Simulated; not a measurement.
# TiO2: band edges up the ladder, part 2 of 2

Aim: the band edges of TiO2 at several levels of theory, all at one geometry, and what each level costs.

DFT PBEsol, scalar-relativistic, plane waves, PAW. Earlier steps stand in the parts before. Steps at another level of theory say so in their titles or inputs.

### 4 Levels with r2SCAN

input.yaml

```yaml
crystal:
  lattice:
    - [4.5377931379, 0.0, 0.0]
    - [0.0, 5.4949478155, 0.0]
    - [0.0, 0.0, 4.8789254389]
  atoms:
    - { symbol: Ti, position: [0.5, 0.6751292638, 0.75] }
    - { symbol: Ti, position: [0.0, 0.8248707362, 0.25] }
    - { symbol: Ti, position: [0.5, 0.3248707362, 0.25] }
    - { symbol: Ti, position: [0.0, 0.1751292638, 0.75] }
    - { symbol: O, position: [0.7284324577, 0.6182171582, 0.0812061762] }
    - { symbol: O, position: [0.2284324577, 0.8817828418, 0.9187938238] }
    - { symbol: O, position: [0.7715675423, 0.8817828418, 0.5812061762] }
    - { symbol: O, position: [0.2715675423, 0.6182171582, 0.4187938238] }
    - { symbol: O, position: [0.7284324577, 0.3817828418, 0.5812061762] }
    - { symbol: O, position: [0.2284324577, 0.1182171582, 0.4187938238] }
    - { symbol: O, position: [0.7715675423, 0.1182171582, 0.0812061762] }
    - { symbol: O, position: [0.2715675423, 0.3817828418, 0.9187938238] }
basis:
  ecutwfc: 500
kpoints:
  mp_grid: { grid: [6, 4, 6] }
  band_path:
    path:
      - [0.0, 0.0, 0.0]
      - [0.5, 0.0, 0.0]
      - [0.5, 0.5, 0.0]
      - [0.0, 0.5, 0.0]
      - [0.0, 0.0, 0.5]
      - [0.5, 0.0, 0.5]
      - [0.5, 0.5, 0.5]
      - [0.0, 0.5, 0.5]
      - [0.0, 0.0, 0.489583]
    npoints: 1
hamiltonian:
  xc: r2scan
scf:
  occupations: { method: gaussian, width: 0.02 }
  n_extra_bands: 9
output:
  forces: true
  stress: true
  eigenvalues: true
```

The run is started by

```console
dft run input.yaml --threads 4 --pin off --max-ram 10240MiB --backend cpu --events-out ev --progress --plain --runs-dir out
```

Output:

```text
Warning: RAYON_NUM_THREADS=4 ignored (pool sized by the plan → 4); use --threads N
scf.n_extra_bands = 9 over 48 filled bands (N_el = 96.0): the run solves 57 bands
Engine: dft, x86_64-unknown-linux-gnu
Pseudopotentials: kind: paw
Pseudopotential: Ti, paw, valence charge 12, recommended cutoff 500 eV (meta_gga), Ti.paw
Pseudopotential: O, paw, valence charge 6, recommended cutoff 500 eV (meta_gga), O.paw
Functional definition: r2SCAN
  parameter k0 = 0.174
  parameter k1 = 0.065
  parameter a1 = 4.9479
  exchange = r2scan_x(k0 = k0, k1 = k1, a1 = a1)
  correlation = r2scan_c
Crystal: 12 atoms, lattice volume = 121.656 Å³
Basis set: ecut = 500 eV, 3089 PW (Γ), exchange–correlation on 144×180×144 points (64 copies of the dense FFT grid, shifted against one another)
Bands: 57, of which v1, the nominal top of the filled ones, is band 48 counted from 1 (47 counted from 0)
Symmetry: 8 space group operations
Space group: Pbcn (ITA 60), of the structure as read, at distance tolerance 5.0e-5 Å
k-points: 48 of 144
Non-local potential: Ti, projectors of the file, l = 0: 3, l = 1: 2, l = 2: 3, l = 3: 1
Non-local potential: O, projectors of the file, l = 0: 2, l = 1: 2, l = 2: 1
PAW form: soft (Blöchl's): semilocal exchange-correlation on the pseudo side does not see the compensation charge
PAW frozen core: Ti, regenerated for the run's functional (the file was generated under x = pbe(κ = 0.804, μ = 0.2195149727645171), c = pbe(β = 0.06672455060314922))
PAW frozen core: O, regenerated for the run's functional (the file was generated under x = pbe(κ = 0.804, μ = 0.2195149727645171), c = pbe(β = 0.06672455060314922))
PAW one-centre angular grid: Ti, 590 points (default); XC on 160 Gauss nodes
PAW one-centre angular grid: O, 302 points (default); XC on 160 Gauss nodes
Initial density: superposition of atomic densities (neutral atoms: chi_scale 0, normalization atom), corrected by the library's trained network
Initial wavefunctions: pseudopotential atomic-orbital guess
Functional: x = r2scan, c = r2scan; τ floored in thin density (d = 2e-4 eV/Å³)
SCF iter   1: F=—  HF=-14585.187143 eV  |F-HF|=—  |Δ(HF+E_count)|=         —  Δρ=2.78e-2  dr2=1.08e0  dr2_τ=7.91e-1  ethr=1.77e-3  ⟨swp⟩=5.3  Hψ=10328  notcnv=0
preconditioner: auto → Resta (q_TF=auto, 2.623 Å⁻¹)  ε∞=7.6  [insulator: Δε(μ)=3.543 eV  Ē_g=10.512 eV  σ=0.020 eV  W_gap=1.00  n_scr=30 (ndim 8)  ℏωp=26.9 eV  f_vac=0.015  D(μ)=0.00/eV (n_scr^D=0)  ε∞_Penn≈7.6]
SCF iter   2: F=—  HF=-14585.238648 eV  |F-HF|=—  |Δ(HF+E_count)|=   5.15e-2  Δρ=1.23e-2  dr2=8.66e-2  dr2_τ=5.54e-2  ethr=1.13e-3  ⟨swp⟩=3.0  Hψ=5746  notcnv=0  defer=172
SCF iter   3: F=—  HF=-14585.228995 eV  |F-HF|=—  |Δ(HF+E_count)|=   9.65e-3  Δρ=4.25e-3  dr2=1.23e-2  dr2_τ=1.13e-3  ethr=9.03e-5  ⟨swp⟩=2.0  Hψ=4362  notcnv=0  defer=172
SCF iter   4: F=—  HF=-14585.228906 eV  |F-HF|=—  |Δ(HF+E_count)|=   8.94e-5  Δρ=1.22e-3  dr2=9.34e-4  dr2_τ=2.12e-4  ethr=1.28e-5  ⟨swp⟩=2.0  Hψ=3976  notcnv=0  defer=172
SCF iter   5: F=—  HF=-14585.229012 eV  |F-HF|=—  |Δ(HF+E_count)|=   1.06e-4  Δρ=1.81e-4  dr2=4.40e-5  dr2_τ=2.79e-6  ethr=9.72e-7  ⟨swp⟩=2.0  Hψ=3976  notcnv=0  defer=172
SCF iter   6: F=—  HF=-14585.229019 eV  |F-HF|=—  |Δ(HF+E_count)|=   7.35e-6  Δρ=4.44e-5  dr2=3.26e-6  dr2_τ=1.53e-7  ethr=4.58e-8  ⟨swp⟩=2.1  Hψ=5027  notcnv=0  defer=172
SCF iter   7: F=—  HF=-14585.229019 eV  |F-HF|=—  |Δ(HF+E_count)|=   6.52e-8  Δρ=1.59e-5  dr2=3.59e-7  dr2_τ=1.79e-8  ethr=3.39e-9  ⟨swp⟩=2.0  Hψ=3708  notcnv=0  defer=172
SCF iter   8: F=-14585.229019 eV  HF=-14585.229019 eV  |F-HF|=6.80e-9  |Δ(HF+E_count)|=   1.16e-8  Δρ=3.14e-6  dr2=1.17e-8  dr2_τ=5.54e-10  ethr=1.04e-10  ⟨swp⟩=10.0  Hψ=10660  notcnv=0
SCF 1 converged in 8 iterations: F = -14585.229019 eV  dr2 = 1.17e-8
NSCF: frozen V_eff on 9 k-points
SCF converged after 8 iterations
Free energy (F): -14585.229019 eV
Harris-Foulkes:  -14585.229019 eV  (|F-HF|=6.80e-9)
Internal energy: -14585.229019 eV  (E = F + TS)
E sigma→0 (E₀):  -14585.229019 eV
Fermi energy:    10.333960 eV
--- Per-component energies (eV) ---
  E_band       = -836.715885
  E_kinetic    = 2506.008019
  E_local      = -5935.716251  (includes V_loc(G=0)·N_el)
  E_nonlocal   = 384.920149
  E_hartree    = 2250.938163
  E_xc         = -966.593168
  E_vxc        = -1387.449178  (∫ρ·V_xc dr)
  E_paw        = -5495.810736  (= ΣΔE_a)
  E_vpaw       = -997.481683  (= ΣTr[D̂ρ^β])
  E_aug_tail   = 0.008623  (compensation charges beyond the density's cutoff)
  E_vtau       = 91.118310  (kinetic-family band-sum trace: ∫τ·v_τ [+ j·A + Jᵃ·Aᵃ] dr)
  E_ewald      = -7327.714464
  E_core_change = -1.269356  (= ΣΔE_core)
  E_smearing   = -0.000000  (= −TS)
  E_closure    = -0.000000  (closes the sum)
  Σ components = -14585.229019   (vs F -14585.229019, Δ=0.00e0)
--- Forces (eV/Å), atoms counted from 1 ---
  atom   1  Ti    -0.00000000     0.01194687     0.00000000
  atom   2  Ti    -0.00000000    -0.01194687     0.00000000
  atom   3  Ti    -0.00000000    -0.01194687     0.00000000
  atom   4  Ti    -0.00000000     0.01194687     0.00000000
  atom   5  O      0.02353453    -0.02131830    -0.00360928
  atom   6  O      0.02353453     0.02131830     0.00360928
  atom   7  O     -0.02353453     0.02131830    -0.00360928
  atom   8  O     -0.02353453    -0.02131830     0.00360928
  atom   9  O      0.02353453     0.02131830    -0.00360928
  atom  10  O      0.02353453    -0.02131830     0.00360928
  atom  11  O     -0.02353453    -0.02131830    -0.00360928
  atom  12  O     -0.02353453     0.02131830     0.00360928
  max |Σ_I F_I| component: 1.73e-17 eV/Å
--- Stress (GPa, compression-positive) ---
        1.893716       0.000000       0.000000
        0.000000       1.949210       0.000000
        0.000000       0.000000       2.334274
  P = ⅓ Tr σ = 2.0591 GPa (20.591 kbar)
--- Band table (eV; the first three rows and the last of 48) ---
  k-point 0: bands = ["-49.7759", "-49.7517", "-49.7449", "-49.7383", "-25.1754", "-25.0901", "-25.0700", "-24.9909", "-24.9836", "-24.9752", "-24.9503", "-24.9316", "-24.8755", "-24.8707", "-24.8483", "-24.8433", "-10.0758", "-8.8684", "-8.6949", "-8.4832", "-8.4760", "-8.4231", "-8.2209", "-8.1230", "3.6573", "3.8008", "4.2419", "4.2768", "4.7298", "4.7812", "4.9251", "5.2866", "5.5514", "5.6542", "6.2406", "6.2609", "6.4174", "6.5306", "6.5376", "6.9791", "7.1569", "7.2490", "7.8744", "8.2539", "8.2828", "8.3719", "8.7835", "8.7987", "11.9014", "11.9227", "12.0528", "12.0982", "12.0998", "12.5421", "12.8527", "12.9101", "13.0899"]
  k-point 1: bands = ["-49.7734", "-49.7512", "-49.7454", "-49.7408", "-25.1564", "-25.1077", "-25.0578", "-25.0489", "-24.9526", "-24.9503", "-24.9319", "-24.9256", "-24.8845", "-24.8782", "-24.8610", "-24.8527", "-9.9745", "-8.8669", "-8.7340", "-8.6102", "-8.3670", "-8.3534", "-8.3100", "-8.1600", "3.7663", "4.0444", "4.2421", "4.2538", "4.2938", "4.8303", "5.0518", "5.1936", "5.5562", "5.6447", "6.1172", "6.3905", "6.4443", "6.6710", "6.7497", "6.7621", "7.1314", "7.5740", "7.7256", "7.9611", "8.1327", "8.4304", "8.6721", "8.7576", "11.9982", "12.0162", "12.0478", "12.0935", "12.2365", "12.4794", "12.8581", "12.9330", "13.2003"]
  k-point 2: bands = ["-49.7665", "-49.7500", "-49.7477", "-49.7466", "-25.1292", "-25.1044", "-25.1001", "-25.0268", "-24.9625", "-24.9195", "-24.9187", "-24.9163", "-24.8934", "-24.8912", "-24.8875", "-24.8634", "-9.6947", "-8.9725", "-8.7800", "-8.7167", "-8.4314", "-8.2791", "-8.2632", "-8.2585", "3.8917", "3.9278", "4.3082", "4.3459", "4.6309", "4.7194", "4.9681", "5.1423", "5.4565", "5.8052", "6.0405", "6.1826", "6.5238", "6.7073", "6.8929", "6.9073", "6.9961", "7.3170", "7.6317", "7.9192", "8.0259", "8.4933", "8.5538", "8.6247", "11.9390", "11.9651", "12.1827", "12.2078", "12.5753", "12.6600", "12.8026", "13.0565", "13.2917"]
  k-point 47: bands = ["-49.7526", "-49.7526", "-49.7526", "-49.7526", "-25.1238", "-25.1238", "-25.1238", "-25.1238", "-24.9069", "-24.9069", "-24.9069", "-24.9069", "-24.8745", "-24.8745", "-24.8745", "-24.8745", "-8.9873", "-8.9873", "-8.9873", "-8.9873", "-8.3783", "-8.3783", "-8.3783", "-8.3783", "4.2218", "4.2218", "4.2218", "4.2218", "4.7921", "4.7921", "4.7921", "4.7921", "5.9794", "5.9794", "5.9794", "5.9794", "6.9616", "6.9616", "6.9616", "6.9616", "7.5043", "7.5043", "7.5043", "7.5043", "7.9740", "7.9740", "7.9740", "7.9740", "12.2529", "12.2529", "12.2529", "12.2529", "12.7362", "12.7362", "12.7362", "12.7362", "13.1584"]
```

Wall time 9.2 s (4 threads of Intel Xeon Platinum 8488C (Sapphire Rapids), shared host); peak memory 0.99 GiB.

Levels at named points, in eV from the top of the last band filled by count:

```csv
point,band 46,band 47,band 48,band 49,band 50,band 51
Γ,-0.43,-0.02,0.00,3.10,3.12,3.25
X,-0.49,-0.25,-0.25,3.56,3.56,3.70
S,-0.54,-0.36,-0.36,3.43,3.43,3.43
Y,-1.23,-0.14,-0.14,3.23,3.23,3.65
Z,-0.42,-0.29,-0.29,3.07,3.07,3.50
U,-0.51,-0.51,-0.51,3.43,3.43,3.43
R,-0.82,-0.82,-0.82,3.45,3.45,3.45
T,-0.44,-0.44,-0.44,3.35,3.35,3.35
bottom*,-0.40,-0.29,-0.28,3.07,3.07,3.50
```

* Points where the relaxation's level has its edges, typed into the path; another level's edges can lie beside them.

### 5 The ladder

```csv
level,k mesh,gap (eV),least direct gap (eV),top at,bottom at,CPU time (s)
PBEsol,6×4×6,2.66,2.72,Γ,"(0.00, 0.00, 0.49)",19
r2SCAN,6×4×6,3.07,3.10,Γ,Z,35
```

Gaps are by band count over the mesh and the named points; a gap of 0 means that the bands overlap or touch.

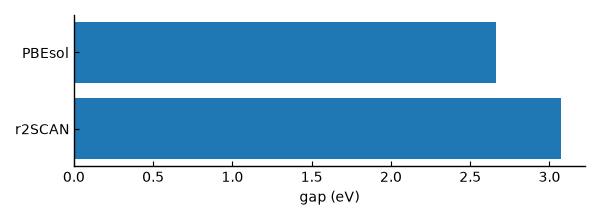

The gap at each level.

### 6 Summary of results

What follows sums up all 2 parts.

```
   quantity              value
gap, PBEsol  2.66 eV, indirect
gap, r2SCAN  3.07 eV, indirect
```

The gap runs from 2.66 eV (PBEsol) to 3.07 eV (r2SCAN).

These are semilocal Kohn-Sham gaps, which aren't the measured quantity. Such gaps usually fall short of the measured ones.
